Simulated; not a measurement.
# WNCl (quintet): B2PLYP, RPA-PBE over vertical spin and charge gaps, def2-SVP

How well do these functionals follow the top wave-function level for WNCl (quintet) over vertical spin and charge gaps?

Computed with an electronic-structure code, Gaussian basis. Level: def2-SVP, all electrons in the functionals, frozen cores in the correlation of double hybrids and RPA.

Plan: B2PLYP, RPA-PBE, at charge 0, quintet; charge 0, triplet; charge 0, septet; charge 1, quartet; charge 1, sextet.

4 further runs of the same task are left out: 1 that didn't finish, 3 set aside as unsound or not needed.

**1. What is computed**

The geometry is a PBE0/def2-TZVP stationary point (not a proven minimum). No spin-orbit coupling is included. Elements past krypton take def2 core potentials.

3 atoms, charge 0, spin multiplicity 5.

Atoms are counted from 1 here; the program's logs count them from 0.

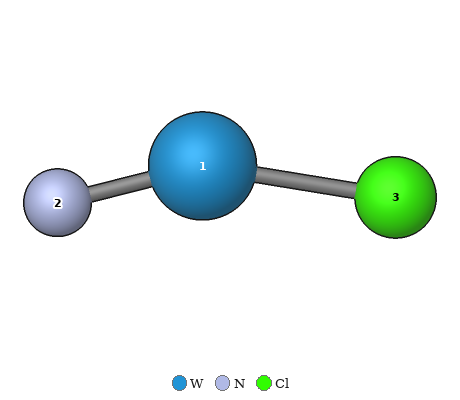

The structure; tungsten blue, nitrogen light blue, chlorine green; atoms are numbered from 1 in the order of the file.

No dispersion term is added.

The geometry shown and the zero of energy belong to the point charge 0, quintet. The yardstick, UCCSD(T), and other wave-function levels (R restricted, U unrestricted, valence and pair active spaces) come from earlier runs.

**2. B2PLYP, charge 0, quintet**

Contents of in.yaml:

```yaml
crystal:
  periodic: [false, false, false]
  atoms:
    - {symbol: W, position_ang: [0.000000, -0.065512, -0.246664]}
    - {symbol: N, position_ang: [0.000000, 0.477417, -1.911902]}
    - {symbol: Cl, position_ang: [0.000000, 0.151094, 2.034417]}
basis:
  gaussian: {orbitals: def2-SVP}
magnetization: {spin_polarized: true, initial_magnetization: 4}
hamiltonian: {xc: {name: B2PLYP}}
correlation: {electrons: outside_noble_gas}
```

On the command line:

```console
dft run in.yaml --threads 1 --pin off --events-out ev --progress --plain --max-ram 4096MiB --backend cpu
```

The program printed:

```text
Functional definition: B2PLYP
  name "B2PLYP"
  cite "Grimme, J. Chem. Phys. 124, 034108 (2006) doi:10.1063/1.2148954"
  cite "Becke, Phys. Rev. A 38, 3098 (1988) doi:10.1103/PhysRevA.38.3098"
  cite "Lee, Yang & Parr, Phys. Rev. B 37, 785 (1988) doi:10.1103/PhysRevB.37.785"
  parameter a = 0.53
  parameter c = 0.27
  exchange = (1 - a)*b88_x + a*exact_x
  correlation = (1 - c)*lyp_c + c*(mp2_os + mp2_ss)
615 factors; integrals over basis functions are off by at most 9.2e-4 eV
mean field evaluation 1: about -15809.1199 eV, gradient 3.5e1 eV
mean field evaluation 2: about -15809.2938 eV, gradient 3.5e1 eV
mean field evaluation 4: about -15815.1914 eV, gradient 6.1e0 eV
mean field evaluation 8: about -15815.5939 eV, gradient 5.8e-1 eV
mean field evaluation 16: about -15815.6297 eV, gradient 1.1e-1 eV
mean field evaluation 32: about -15815.6334 eV, gradient 4.9e-4 eV
mean field -15815.63335596 eV, -581.2138056104 hartree, gradient 5.2e-6 eV, S^2 6.027374; 4 other end points of the search recorded, 0 dependent functions left out
10 core orbitals not correlated: weight in the atoms' cores, before any rotation towards them, 0.993 or more for the frozen orbitals, at most 0.005 for the correlated occupied ones
reference -15815.63349186 eV, -581.2138106045 hartree; 11, 7 occupied and 43, 47 virtual orbitals, 615 factors
second order -14.26550345 eV of doubles, -0.00000000 eV of singles
Total energy: -15819.48517779 eV, -581.3553574517 hartree
```

Run time: 7.5 s. Hardware: 1 thread of AMD EPYC 7R13, shared host.

From the report: ⟨S²⟩ of the determinant 6.027 (pure quintet: 6.00).

**3. B2PLYP, charge 0, triplet**

in.yaml: that of step 2 with these lines changed.

```diff
@@ -8,3 +8,3 @@
   gaussian: {orbitals: def2-SVP}
-magnetization: {spin_polarized: true, initial_magnetization: 4}
+magnetization: {spin_polarized: true, initial_magnetization: 2}
 hamiltonian: {xc: {name: B2PLYP}}
```

Launched as before.

The program printed:

```text
Functional definition: B2PLYP
  name "B2PLYP"
  cite "Grimme, J. Chem. Phys. 124, 034108 (2006) doi:10.1063/1.2148954"
  cite "Becke, Phys. Rev. A 38, 3098 (1988) doi:10.1103/PhysRevA.38.3098"
  cite "Lee, Yang & Parr, Phys. Rev. B 37, 785 (1988) doi:10.1103/PhysRevB.37.785"
  parameter a = 0.53
  parameter c = 0.27
  exchange = (1 - a)*b88_x + a*exact_x
  correlation = (1 - c)*lyp_c + c*(mp2_os + mp2_ss)
615 factors; integrals over basis functions are off by at most 9.2e-4 eV
mean field evaluation 1: about -15802.3344 eV, gradient 5.4e1 eV
mean field evaluation 2: about -15802.5019 eV, gradient 5.3e1 eV
mean field evaluation 4: about -15814.6609 eV, gradient 1.3e1 eV
mean field evaluation 8: about -15815.6600 eV, gradient 8.8e-1 eV
mean field evaluation 16: about -15815.7913 eV, gradient 3.3e-1 eV
mean field evaluation 32: about -15816.3250 eV, gradient 1.4e-4 eV
mean field evaluation 64: about -15816.3220 eV, gradient 1.5e-1 eV
mean field evaluation 96: about -15815.4473 eV, gradient 1.4e0 eV
mean field evaluation 128: about -15815.6959 eV, gradient 2.0e-5 eV
mean field evaluation 160: about -15815.6413 eV, gradient 4.2e-1 eV
mean field evaluation 192: about -15815.5050 eV, gradient 7.9e-1 eV
mean field evaluation 224: about -15815.6959 eV, gradient 3.8e-5 eV
mean field evaluation 256: about -15816.3250 eV, gradient 3.9e-4 eV
mean field evaluation 288: about -15815.7370 eV, gradient 8.6e-1 eV
mean field evaluation 320: about -15783.0186 eV, gradient 4.0e1 eV
mean field -15816.32495412 eV, -581.2392213737 hartree, gradient 4.4e-6 eV, S^2 2.896555; 11 other end points of the search recorded, 0 dependent functions left out
10 core orbitals not correlated: weight in the atoms' cores, before any rotation towards them, 0.990 or more for the frozen orbitals, at most 0.007 for the correlated occupied ones
reference -15816.32509029 eV, -581.2392263779 hartree; 10, 8 occupied and 44, 46 virtual orbitals, 615 factors
second order -14.78365670 eV of doubles, -0.00000000 eV of singles
Total energy: -15820.31667760 eV, -581.3859145059 hartree
```

Wall time 27 s (1 thread of AMD EPYC 7R13, shared host).

From the report: ⟨S²⟩ of the determinant 2.897 (pure triplet: 2.00). The determinant is far from a pure spin state, so its energy mixes those of several spin states (harmless only where they are near-degenerate, as at dissociation).

From charge 0, quintet: -0.831 eV.

**4. B2PLYP, charge 0, septet**

in.yaml: that of step 3 with these lines changed.

```diff
@@ -8,3 +8,3 @@
   gaussian: {orbitals: def2-SVP}
-magnetization: {spin_polarized: true, initial_magnetization: 2}
+magnetization: {spin_polarized: true, initial_magnetization: 6}
 hamiltonian: {xc: {name: B2PLYP}}
```

Launched as before.

The program printed:

```text
Functional definition: B2PLYP
  name "B2PLYP"
  cite "Grimme, J. Chem. Phys. 124, 034108 (2006) doi:10.1063/1.2148954"
  cite "Becke, Phys. Rev. A 38, 3098 (1988) doi:10.1103/PhysRevA.38.3098"
  cite "Lee, Yang & Parr, Phys. Rev. B 37, 785 (1988) doi:10.1103/PhysRevB.37.785"
  parameter a = 0.53
  parameter c = 0.27
  exchange = (1 - a)*b88_x + a*exact_x
  correlation = (1 - c)*lyp_c + c*(mp2_os + mp2_ss)
615 factors; integrals over basis functions are off by at most 9.2e-4 eV
mean field evaluation 1: about -15801.7066 eV, gradient 3.9e1 eV
mean field evaluation 2: about -15801.9388 eV, gradient 3.9e1 eV
mean field evaluation 4: about -15810.6900 eV, gradient 1.5e1 eV
mean field evaluation 8: about -15812.3869 eV, gradient 7.1e-1 eV
mean field evaluation 16: about -15812.4064 eV, gradient 7.4e-2 eV
mean field evaluation 32: about -15812.4081 eV, gradient 2.6e-5 eV
mean field evaluation 64: about -15812.4060 eV, gradient 4.7e-1 eV
mean field -15812.40813544 eV, -581.0952809424 hartree, gradient 4.4e-6 eV, S^2 12.008195; 8 other end points of the search recorded, 0 dependent functions left out
10 core orbitals not correlated: weight in the atoms' cores, before any rotation towards them, 0.989 or more for the frozen orbitals, at most 0.006 for the correlated occupied ones
reference -15812.40827120 eV, -581.0952859314 hartree; 12, 6 occupied and 42, 48 virtual orbitals, 615 factors
second order -11.08528411 eV of doubles, -0.00000000 eV of singles
Total energy: -15815.40129791 eV, -581.2052776342 hartree
```

Run time: 12 s. Hardware: 1 thread of AMD EPYC 7R13, shared host.

From the report: ⟨S²⟩ of the determinant 12.008 (pure septet: 12.00).

From charge 0, quintet: +4.084 eV.

**5. B2PLYP, charge 1, quartet**

in.yaml: that of step 4 with these lines changed.

```diff
@@ -8,3 +8,4 @@
   gaussian: {orbitals: def2-SVP}
-magnetization: {spin_polarized: true, initial_magnetization: 6}
+total_charge: 1
+magnetization: {spin_polarized: true, initial_magnetization: 3}
 hamiltonian: {xc: {name: B2PLYP}}
```

Same command.

The program printed:

```text
Functional definition: B2PLYP
  name "B2PLYP"
  cite "Grimme, J. Chem. Phys. 124, 034108 (2006) doi:10.1063/1.2148954"
  cite "Becke, Phys. Rev. A 38, 3098 (1988) doi:10.1103/PhysRevA.38.3098"
  cite "Lee, Yang & Parr, Phys. Rev. B 37, 785 (1988) doi:10.1103/PhysRevB.37.785"
  parameter a = 0.53
  parameter c = 0.27
  exchange = (1 - a)*b88_x + a*exact_x
  correlation = (1 - c)*lyp_c + c*(mp2_os + mp2_ss)
615 factors; integrals over basis functions are off by at most 9.2e-4 eV
mean field evaluation 1: about -15793.1868 eV, gradient 5.3e1 eV
mean field evaluation 2: about -15793.3865 eV, gradient 5.3e1 eV
mean field evaluation 4: about -15804.5672 eV, gradient 1.5e1 eV
mean field evaluation 8: about -15806.1944 eV, gradient 8.6e-1 eV
mean field evaluation 16: about -15806.3440 eV, gradient 3.7e-1 eV
mean field evaluation 32: about -15806.4698 eV, gradient 7.0e-1 eV
mean field evaluation 64: about -15784.1082 eV, gradient 2.5e1 eV
mean field evaluation 96: about -15806.1589 eV, gradient 1.8e0 eV
mean field -15806.48494951 eV, -580.8776078741 hartree, gradient 2.0e-6 eV, S^2 3.786656; 7 other end points of the search recorded, 0 dependent functions left out
10 core orbitals not correlated: weight in the atoms' cores, before any rotation towards them, 0.992 or more for the frozen orbitals, at most 0.005 for the correlated occupied ones
reference -15806.48508585 eV, -580.8776128847 hartree; 10, 7 occupied and 44, 47 virtual orbitals, 615 factors
second order -15.18750621 eV of doubles, -0.00000000 eV of singles
Total energy: -15810.58571253 eV, -581.0283081356 hartree
```

It took 11 s on 1 thread of AMD EPYC 7R13, shared host.

From the report: ⟨S²⟩ of the determinant 3.787 (pure quartet: 3.75).

From charge 0, quintet: +8.899 eV.

**6. B2PLYP, charge 1, sextet**

in.yaml: that of step 5 with these lines changed.

```diff
@@ -9,3 +9,3 @@
 total_charge: 1
-magnetization: {spin_polarized: true, initial_magnetization: 3}
+magnetization: {spin_polarized: true, initial_magnetization: 5}
 hamiltonian: {xc: {name: B2PLYP}}
```

Launched as before.

The program printed:

```text
Functional definition: B2PLYP
  name "B2PLYP"
  cite "Grimme, J. Chem. Phys. 124, 034108 (2006) doi:10.1063/1.2148954"
  cite "Becke, Phys. Rev. A 38, 3098 (1988) doi:10.1103/PhysRevA.38.3098"
  cite "Lee, Yang & Parr, Phys. Rev. B 37, 785 (1988) doi:10.1103/PhysRevB.37.785"
  parameter a = 0.53
  parameter c = 0.27
  exchange = (1 - a)*b88_x + a*exact_x
  correlation = (1 - c)*lyp_c + c*(mp2_os + mp2_ss)
615 factors; integrals over basis functions are off by at most 9.2e-4 eV
mean field evaluation 1: about -15791.5142 eV, gradient 5.0e1 eV
mean field evaluation 2: about -15791.7245 eV, gradient 5.0e1 eV
mean field evaluation 4: about -15803.2074 eV, gradient 1.6e1 eV
mean field evaluation 8: about -15805.2145 eV, gradient 7.4e-1 eV
mean field evaluation 16: about -15805.2796 eV, gradient 1.6e-1 eV
mean field evaluation 32: about -15805.2877 eV, gradient 1.2e-3 eV
mean field evaluation 64: about -15805.2876 eV, gradient 1.8e-3 eV
mean field evaluation 96: about -15805.1442 eV, gradient 1.0e0 eV
mean field evaluation 128: about -15802.7513 eV, gradient 6.4e0 eV
mean field evaluation 160: about -15805.2863 eV, gradient 1.2e-2 eV
mean field -15805.28768026 eV, -580.8336090409 hartree, gradient 1.6e-10 eV, S^2 8.757754; 9 other end points of the search recorded, 0 dependent functions left out
10 core orbitals not correlated: weight in the atoms' cores, before any rotation towards them, 0.990 or more for the frozen orbitals, at most 0.006 for the correlated occupied ones
reference -15805.28781744 eV, -580.8336140822 hartree; 11, 6 occupied and 43, 48 virtual orbitals, 615 factors
second order -12.09245544 eV of doubles, -0.00000000 eV of singles
Total energy: -15808.55278041 eV, -580.9535992583 hartree
```

It took 66 s on 1 thread of AMD EPYC 7R13, shared host.

From the report: ⟨S²⟩ of the determinant 8.758 (pure sextet: 8.75).

From charge 0, quintet: +10.932 eV.

[end of part 1 of 2]
